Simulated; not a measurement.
# Tc (P6_3/mmc, 2 atoms in the cell): phonons and vibrational spectra, part 2 of 2

Task: relax Tc (P6_3/mmc, 2 atoms in the cell), then find its harmonic phonons.

DFT PBEsol, scalar-relativistic, plane waves, PAW.

So far. Step 3 (Relaxing to small forces for the phonons): The forces vanish by symmetry and the pressure is 0.000 GPa, within the tolerances set. The cell now holds 14.00 Å³/atom. The relaxed cell has a = 2.724, c = 4.359 Å (conventional setting).

### 4. Linear response at the zone centre

The zone centre comes first: it holds the modes that light can see, as far as symmetry allows. No field response is asked, since the mesh shows no gap.

input.yaml

```yaml
crystal:
  lattice:
    - [2.7236302753, 0.0, 0.0]
    - [-1.3618151377, 2.3587330089, 0.0]
    - [0.0, 0.0, 4.358823136]
  atoms:
    - { symbol: Tc, position: [0.3333333333, 0.6666666667, 0.25] }
    - { symbol: Tc, position: [0.6666666667, 0.3333333333, 0.75] }
kpoints:
  mp_grid: { grid: [21, 21, 12] }
hamiltonian:
  xc: pbesol
scf:
  occupations: { method: methfessel_paxton, width: 0.2 }
output:
  eigenvalues: true
phonons:
  method: dfpt
```

Run with:

```bash
> dft run input.yaml --threads 8 --pin off --max-ram 15360MiB --backend cpu --events-out ev --progress --plain --runs-dir out
```

Numbers of over 12 decimals in the logs are rounded to 6 here.

The program printed:

```text
zone centre: on kpoints.mp_grid the ground state, and the responses unless they are solved on pairs of k-points, stand on 847 of the mesh's 5292 k-points, reduced under 4 symmetry operations, with k and −k counted as one. Each operation leaves every solved displacement unchanged or reverses it
[...]
Crystal: 2 atoms, lattice volume = 28.002 Å³
Basis set: ecut = 500 eV, 699 PW (Γ), exchange–correlation on 40×40×64 points (8 copies of the dense FFT grid, shifted against one another)
Bands: 19, of which v1, the nominal top of the filled ones, is band 15 counted from 1 (14 counted from 0)
Symmetry: 24 space group operations
k-points: 847 of 5292 (irreducible under 4 space group operations, time reversal used)
[...]
SCF iter   1: F=—  HF=-10675.745873 eV  |F-HF|=—  |Δ(HF+E_count)|=         —  Δρ=6.12e-2  dr2=1.01e0  ethr=3.10e-3  ⟨swp⟩=4.9  Hψ=69609  notcnv=0
[...]
SCF iter   8: F=-10675.373501 eV  HF=-10675.373501 eV  |F-HF|=1.82e-12  |Δ(HF+E_count)|=  3.64e-12  S|Δr|=    0.00e0  Δρ=5.28e-8  dr2=4.03e-13  ethr=1.00e-12  ⟨swp⟩=5.7  Hψ=68032  notcnv=0
SCF 1 converged in 8 iterations: F = -10675.373501 eV  dr2 = 4.03e-13
[...]
DFPT response loops at Γ: preconditioner auto → Kerker (q_TF=auto, 2.760 Å⁻¹) (partly filled bands, converged f_vac=0.000); β = 1.00, the filter's whole step (`scf.mixing.beta` (0.50) is not read by the response loops under this deck's `scf.mixing.preconditioner`; to damp them name `kerker` or `kerker_dos`, under which they read `scf.mixing.beta`, and type it under 1.00, their step now; both keys bind the ground state too); Broyden in place of MSR1
SCF converged after 8 iterations
[...]
Free energy (F): -10675.373501 eV
[...]
Internal energy: -10675.376455 eV  (E = F + TS)
E sigma→0 (E₀):  -10675.374239 eV
Entropy (-TS):   0.002955 eV (1.477 meV/atom)
Fermi energy:    22.793721 eV
[...]
--- Band table (eV; the first three rows and the last of 847) ---
  k-point 0: bands = [... 11 lower, 21.1885, 21.2871, 21.9422, 21.9422, 22.6531, 22.6531, 24.5337, 25.4285]
  k-point 1: bands = [... 11 lower, 21.1431, 21.2436, 21.8926, 21.8926, 22.7659, 22.7659, 24.2958, 25.4371]
  k-point 2: bands = [... 11 lower, 21.0484, 21.1228, 21.7581, 21.7581, 23.0584, 23.0584, 23.6742, 25.4446]
  k-point 846: bands = [... 11 lower, 19.9821, 20.9250, 20.9250, 22.4433, 22.4433, 26.0433, 26.0433, 28.5406]
--- Phonons (Γ-DFPT): 2 representative perturbations + reference, on 847 of 5292 k-points (Σ response iterations 6) ---
  k mesh reduced under 4 symmetry operations, with k and −k counted as one. Each operation leaves every solved displacement unchanged or reverses it
  ASR residual: 6.937e-5 → 0.000e0 eV/Å²; symmetrization residual: 7.328e-10 eV/Å²
  ASR residual per site (eV/Å²): 6.94e-5 6.94e-5
  Γ frequencies (cm⁻¹): 0.00 0.00 0.00 52.04 145.77 145.77
  non-analytic LO–TO correction: not included (Born effective charges unavailable; polar crystals: no LO–TO splitting at Γ)
```

Wall time 25 s (8 threads of Arm Neoverse V1, shared host); peak memory 2 GiB; 2.8 min of CPU time.

The column dr2 measures how far the density is from self-consistency, as an energy; F and HF (Harris–Foulkes) agree once it is small.

Numbers from this step:

```
sum-rule residual before enforcement                    : 6.94e-5 eV/Å²
point group                                             : 6/mmm
highest optical mode at the zone centre (no LO-TO term) : 145.8 cm⁻¹
lowest optical zone-centre mode                         : 52.04 cm⁻¹
```

Patterns of degenerate modes are one choice out of their space. Modes at Γ:

| mode | frequency (cm⁻¹) | symmetry |
| --- | --- | --- |
| 1 | 0.0 | acoustic |
| 2 | 0.0 | acoustic |
| 3 | 0.0 | acoustic |
| 4 | 52.0 | B1g |
| 5 | 145.8 | E2g |
| 6 | 145.8 | E2g |

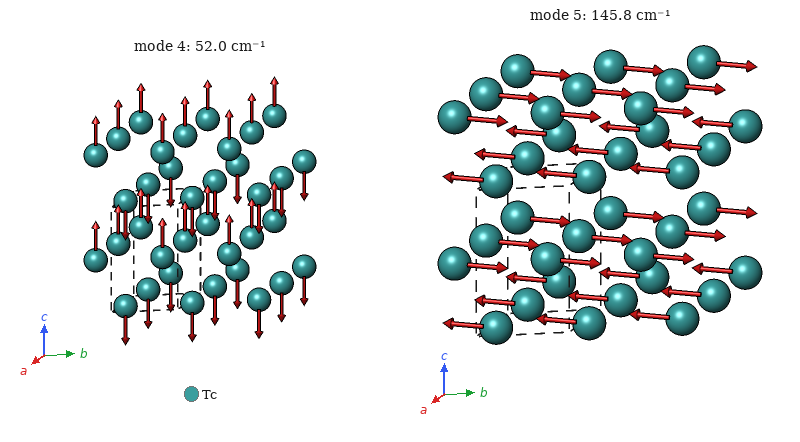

Displacement patterns of modes 4 and 5 at Γ; arrows are exaggerated. 3×3×2 cells are drawn.

Before it was imposed, the acoustic sum rule was missed by 6.9e-5 eV/Å². Small misses are needed for a sound result but don't prove that mesh and cutoff are converged. The lowest optical mode is real, 52.0 cm⁻¹.

### 5. The dispersion

Stability and thermal properties need the whole zone. Linear response on a 3×3×2 q mesh gives force constants as far as a supercell of that size would.

input.yaml, the sections that differ from step 4:

```yaml
phonons:
  method: dfpt
  qmesh: [3, 3, 2]
  temperatures: { t_max: 1000, t_step: 50 }
  qpath:
    path:
      - [[0.0, 0.0, 0.0], [0.5, 0.0, 0.0], [0.33333333, 0.33333333, 0.0], [0.0, 0.0, 0.0], [0.0, 0.0, 0.5], [0.5, 0.0, 0.5], [0.33333333, 0.33333333, 0.5], [0.0, 0.0, 0.5]]
      - [[0.5, 0.0, 0.5], [0.5, 0.0, 0.0]]
      - [[0.33333333, 0.33333333, 0.5], [0.33333333, 0.33333333, 0.0]]
    npoints: 10
# crystal, kpoints, hamiltonian, scf, output: as in step 4
```

The program printed:

```text
[...]
Crystal: 2 atoms, lattice volume = 28.002 Å³
Basis set: ecut = 500 eV, 699 PW (Γ), exchange–correlation on 40×40×64 points (8 copies of the dense FFT grid, shifted against one another)
Bands: 19, of which v1, the nominal top of the filled ones, is band 15 counted from 1 (14 counted from 0)
Symmetry: 24 space group operations
k-points: 336 of 5292
[...]
SCF iter   1: F=—  HF=-10675.745859 eV  |F-HF|=—  |Δ(HF+E_count)|=         —  Δρ=6.12e-2  dr2=1.01e0  ethr=3.10e-3  ⟨swp⟩=4.9  Hψ=27339  notcnv=0
[...]
SCF iter   8: F=-10675.373501 eV  HF=-10675.373501 eV  |F-HF|=1.82e-12  |Δ(HF+E_count)|=    0.00e0  S|Δr|=    0.00e0  Δρ=5.35e-8  dr2=4.14e-13  ethr=1.00e-12  ⟨swp⟩=5.7  Hψ=27080  notcnv=0
SCF 1 converged in 8 iterations: F = -10675.373501 eV  dr2 = 4.14e-13
[...]
NSCF: frozen V_eff on 336 k-points
[...]
DFPT response loops at q = (0, 0, 0) (fractional): preconditioner auto → Kerker (q_TF=auto, 2.760 Å⁻¹) (partly filled bands, converged f_vac=0.000); β = 1.00, the filter's whole step (`scf.mixing.beta` (0.50) is not read by the response loops under this deck's `scf.mixing.preconditioner`; to damp them name `kerker` or `kerker_dos`, under which they read `scf.mixing.beta`, and type it under 1.00, their step now; both keys bind the ground state too); Broyden in place of MSR1
[...]
SCF converged after 8 iterations
[...]
Free energy (F): -10675.373501 eV
[...]
Internal energy: -10675.376455 eV  (E = F + TS)
E sigma→0 (E₀):  -10675.374239 eV
Entropy (-TS):   0.002955 eV (1.477 meV/atom)
Fermi energy:    22.793721 eV
[...]
--- Band table (eV; the first three rows and the last of 336) ---
  k-point 0: bands = [... 11 lower, 21.1885, 21.2871, 21.9422, 21.9422, 22.6531, 22.6531, 24.5337, 25.4285]
  k-point 1: bands = [... 11 lower, 21.1431, 21.2436, 21.8926, 21.8926, 22.7659, 22.7659, 24.2958, 25.4371]
  k-point 2: bands = [... 11 lower, 21.0484, 21.1228, 21.7581, 21.7581, 23.0584, 23.0584, 23.6742, 25.4446]
  k-point 335: bands = [... 11 lower, 19.4153, 20.9862, 20.9862, 22.6979, 22.6979, 25.5002, 25.5002, 32.3684]
--- Phonons (Γ-DFPT): 2 representative perturbations + reference (Σ response iterations 6) ---
  ASR residual: 7.054e-5 → 0.000e0 eV/Å²; symmetrization residual: 7.328e-10 eV/Å²
  ASR residual per site (eV/Å²): 7.05e-5 7.05e-5
  Γ frequencies (cm⁻¹): 0.00 0.00 0.00 52.04 145.77 145.77
--- Phonons (arbitrary-q DFPT): 6 irreducible q on the 3×3×2 mesh ---
  q = [0.0000, 0.0000, 0.0000] (star 1, of the zone-centre solve; hermiticity 1.92e-10, symmetrization 9.58e-11): -0.00 0.00 0.00 52.04 145.77 145.77
  q = [0.0000, 0.0000, -0.5000] (star 1, 2 solved perturbations in 1183 linear systems a pass and spin channel, the states on 847 of 5292 k-point pairs; hermiticity 3.19e-9, symmetrization 4.90e-7): 104.27 104.27 104.27 104.27 213.51 213.51
  q = [0.0000, 0.3333, 0.0000] (star 6, 3 solved perturbations on 1617 of 5292 k-point pairs; hermiticity 1.21e-6, symmetrization 7.64e-7): 117.97 125.47 151.80 183.52 211.93 219.85
[...]
sum rule: each row above includes the acoustic sum rule's correction from the zone centre's row sums; it moved no ω² by more than (0.44 cm⁻¹)²
  mesh force constants: q→R imaginary residual 0.00e0; ASR residual 7.054e-5 → 0.000e0 eV/Å²; symmetrization residual 8.882e-15 eV/Å²
  interpolated dispersion: 93 rows × 6 modes
  density of states and harmonic sums: on the 27×27×14 q-mesh, interpolated from the force constants of a 3×3×2 supercell (no non-analytic term)
  largest difference from the sums on the solved wave vectors: F 2.30e-2 eV, S 3.74e-5 and C_V 1.43e-5 eV/K
  zero-point energy: 0.062861 eV/cell   skipped modes (ω ≤ 0): 3   left out of the sums: 4.90e-5 of the cell's modes: C_V's classical limit lies that fraction below 3 k_B per atom; for a crystal, a wire or a layer, F and S can be off by more, and a phonons.interpolated_qmesh denser along its periods is the remedy for the sampling
```

Run time: 2.7 min. Hardware: 8 threads; peak memory 2.8 GiB.

Numbers from this step:

| Property | Result |
| --- | --- |
| sum-rule residual before enforcement | 7.05e-5 eV/Å² |
| lowest frequency on the path | 0 cm⁻¹ |
| highest frequency on the path or at a solved wavevector | 248.7 cm⁻¹ |
| mean frequency | 169 cm⁻¹ |
| Debye temperature (second moment) | 324 K |
| logarithmic mean frequency | 162.8 cm⁻¹ |
| lowest mode on the q mesh (acoustic modes at Γ apart) | 52.04 cm⁻¹ |
| zero-point energy per atom | 31.43 meV |
| heat capacity at 300 K | 23.55 J/(mol atoms K) |
| vibrational entropy at 300 K | 31.83 J/(mol atoms K) |

Frequencies (cm⁻¹) solved at each irreducible wavevector; negative means imaginary. Frequencies by wavevector, by row:

| q in reciprocal lattice units | star | mode 1 | mode 2 | mode 3 | mode 4 | mode 5 | mode 6 |
| --- | --- | --- | --- | --- | --- | --- | --- |
| 0 0 0 | 1 | 0 | 0 | 0 | 52 | 145.8 | 145.8 |
| 0 0 -0.5 | 1 | 104.3 | 104.3 | 104.3 | 104.3 | 213.5 | 213.5 |
| 0 0.3333 0 | 6 | 118 | 125.5 | 151.8 | 183.5 | 211.9 | 219.8 |
| 0 0.3333 -0.5 | 6 | 148.8 | 148.8 | 150.8 | 150.8 | 225.1 | 225.1 |
| 0.3333 0.3333 0 | 2 | 174.3 | 193.8 | 193.8 | 197.5 | 231.7 | 231.7 |
| 0.3333 0.3333 -0.5 | 2 | 63 | 63 | 202.6 | 202.6 | 224.3 | 224.3 |

Interpolated from a 3×3×2 q mesh, rough between the solved points. Phonon branches along the path, in cm⁻¹:

| point | branch 1 | branch 2 | branch 3 | branch 4 | branch 5 | branch 6 |
| --- | --- | --- | --- | --- | --- | --- |
| Γ | 0 | 0 | 0 | 52 | 146 | 146 |
| M | 132 | 144 | 155 | 216 | 238 | 246 |
| K | 174 | 194 | 194 | 198 | 232 | 232 |
| Γ | 0 | 0 | 0 | 52 | 146 | 146 |
| A | 104 | 104 | 104 | 104 | 214 | 214 |
| L | 123 | 123 | 160 | 160 | 245 | 245 |
| H | 63 | 63 | 203 | 203 | 224 | 224 |
| A | 104 | 104 | 104 | 104 | 214 | 214 |
| jump to L | 123 | 123 | 160 | 160 | 245 | 245 |
| M | 132 | 144 | 155 | 216 | 238 | 246 |
| jump to H | 63 | 63 | 203 | 203 | 224 | 224 |
| K | 174 | 194 | 194 | 198 | 232 | 232 |

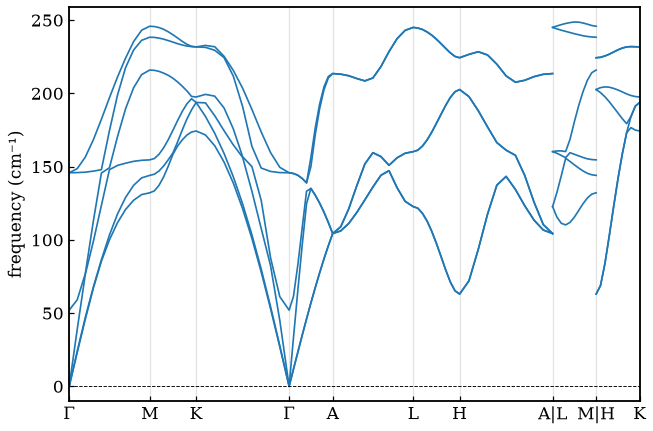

Phonon branches along the path.

The phonon density of states has structure finer than the step of the table below, so its rows give means over 10 cm⁻¹, whole bins alone (the curve runs from 1 to 249 cm⁻¹). Peaks (cm⁻¹: height): 145.0: 0.0662, 161.0: 0.0785, 209.0: 0.0336, 231.0: 0.0769.

Tetrahedra on a 27×27×14 mesh, mean over bins of 2 cm-1. Interpolated from a 3×3×2 q mesh, rough between the solved points. Phonon density of states against wavenumber; means over each step:

| wavenumber (cm⁻¹) | phonon density of states (1/cm⁻¹/cell) |
| --- | --- |
| 10 | 3.2e-5 |
| 20 | 1.7e-4 |
| 30 | 4.1e-4 |
| 40 | 7.8e-4 |
| 50 | 0.00131 |
| 60 | 0.00209 |
| 70 | 0.00362 |
| 80 | 0.00576 |
| 90 | 0.00843 |
| 100 | 0.0125 |
| 110 | 0.0201 |
| 120 | 0.0312 |
| 130 | 0.0449 |
| 140 | 0.0550 |
| 150 | 0.0591 |
| 160 | 0.0712 |
| 170 | 0.0435 |
| 180 | 0.0331 |
| 190 | 0.0276 |
| 200 | 0.0260 |
| 210 | 0.0277 |
| 220 | 0.0247 |
| 230 | 0.0606 |
| 240 | 0.0363 |

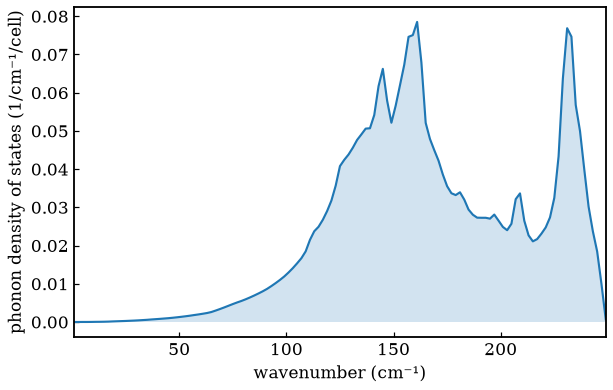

Phonon density of states, plotted against wavenumber.

Second derivatives of the energy by pair, one row for each kind of neighbour of each atom listed. Each entry sums the pair over the periodic images of the supercell that the q mesh stands for, and in a polar crystal it holds the long-range dipole part too. Force constants by pair, by row:

| atom | neighbour | distance (Å) | third of the trace (eV/Å²) | along the pair's line (eV/Å²) |
| --- | --- | --- | --- | --- |
| Tc1 | itself | 0 | 10.97 | – |
| Tc1 | Tc | 2.687 | -0.4251 | -1.603 |
| Tc1 | Tc | 2.724 | -0.8757 | -2.825 |
| Tc1 | Tc | 3.826 | 0.102 | 0.0276 |
| Tc1 | Tc | 4.359 | -0.1205 | -0.2755 |
| Tc1 | Tc | 4.697 | -0.129 | -0.1241 |
| Tc1 | Tc | 4.717 | -0.1582 | -0.0346 |
| Tc1 | Tc | 5.14 | -0.5025 | -1.11 |
| Tc1 | Tc | 6.423 | 0.2256 | 0.2987 |
| Tc2 | itself | 0 | 10.97 | – |
| Tc2 | Tc | 2.687 | -0.4251 | -1.603 |
| Tc2 | Tc | 2.724 | -0.8757 | -2.825 |
| Tc2 | Tc | 3.826 | 0.102 | 0.0276 |
| Tc2 | Tc | 4.359 | -0.1205 | -0.2755 |
| Tc2 | Tc | 4.697 | -0.129 | -0.1241 |
| Tc2 | Tc | 4.717 | -0.1582 | -0.0346 |
| Tc2 | Tc | 5.14 | -0.5025 | -1.11 |
| Tc2 | Tc | 6.423 | 0.2256 | 0.2987 |

Harmonic thermodynamic functions per atom, from the density of states. Interpolated from a 3×3×2 q mesh, rough between the solved points. Thermodynamic functions, by row:

| T (K) | F_vib (meV/atom) | S (J/mol-atom/K) | C_V (J/mol-atom/K) |
| --- | --- | --- | --- |
| 0 | 31.43 | 0 | 0 |
| 50 | 31.21 | 1.894 | 5.621 |
| 100 | 28.41 | 9.228 | 15.59 |
| 200 | 11.52 | 22.56 | 21.96 |
| 300 | -16.94 | 31.83 | 23.55 |
| 400 | -53.64 | 38.69 | 24.14 |
| 500 | -96.65 | 44.11 | 24.43 |
| 600 | -144.8 | 48.58 | 24.58 |
| 700 | -197.1 | 52.38 | 24.68 |
| 800 | -253.2 | 55.68 | 24.74 |
| 900 | -312.4 | 58.59 | 24.78 |
| 1000 | -374.5 | 61.21 | 24.81 |

Harmonic mean-square displacement, third of the trace. Interpolated from a 3×3×2 q mesh, rough between the solved points. Mean square displacements, by row:

| T (K) | Tc1 U_eq (Å²) | Tc2 U_eq (Å²) |
| --- | --- | --- |
| 0 | 0.00111 | 0.00111 |
| 100 | 0.0015 | 0.0015 |
| 300 | 0.00351 | 0.00351 |
| 600 | 0.00682 | 0.00682 |

Symmetry leaves 6 wavevectors to solve. The lowest mode among them, the acoustic zeros apart, lies at Γ and is real, 52.0 cm⁻¹.

### 6. Outcome

| Quantity | Value |
| --- | --- |
| space group after relaxation (within 0.01 Å) | P6_3/mmc |
| volume per atom | 14.0 Å³ |
| electronic character | no gap on this mesh |
| highest optical mode at the zone centre (no LO-TO term) | 146 cm⁻¹ |
| lowest optical zone-centre mode | 52.0 cm⁻¹ |
| lowest mode on the q mesh (acoustic modes at Γ apart) | 52.0 cm⁻¹ |
| highest frequency on the path or at a solved wavevector | 249 cm⁻¹ |
| zero-point energy per atom | 31.4 meV |
| heat capacity at 300 K | 23.5 J/(mol atoms K) |
| vibrational entropy at 300 K | 31.8 J/(mol atoms K) |
| Debye temperature (second moment) | 324 K |
| imaginary modes on the 3×3×2 q mesh | none |

What this shows: The structure is a minimum as far as tested: no mode is imaginary at the 6 irreducible wavevectors of the 3×3×2 mesh, and the softest away from the acoustic zeros lies at 52 cm⁻¹. The optical modes at Γ span 52 to 146 cm⁻¹. The q mesh stands for a supercell only 8.2 Å across, so branches between the solved wavevectors are rough. With no gap, or one that is small against the smearing, the frequencies hang on the k mesh and the smearing, most of all near Kohn anomalies. These are harmonic frequencies at zero temperature: anharmonic shifts, linewidths and thermal expansion are left out.

[Logs are printed without paths, hosts, clocks, repeated set-up lines and the standing remarks that a program may print on its own settings, such as how far it seeks lower states.]

[Hosts, paths, dates, database ids (printed as entryN), source tags and the programs' standing remarks are cut or masked in the printed files.]
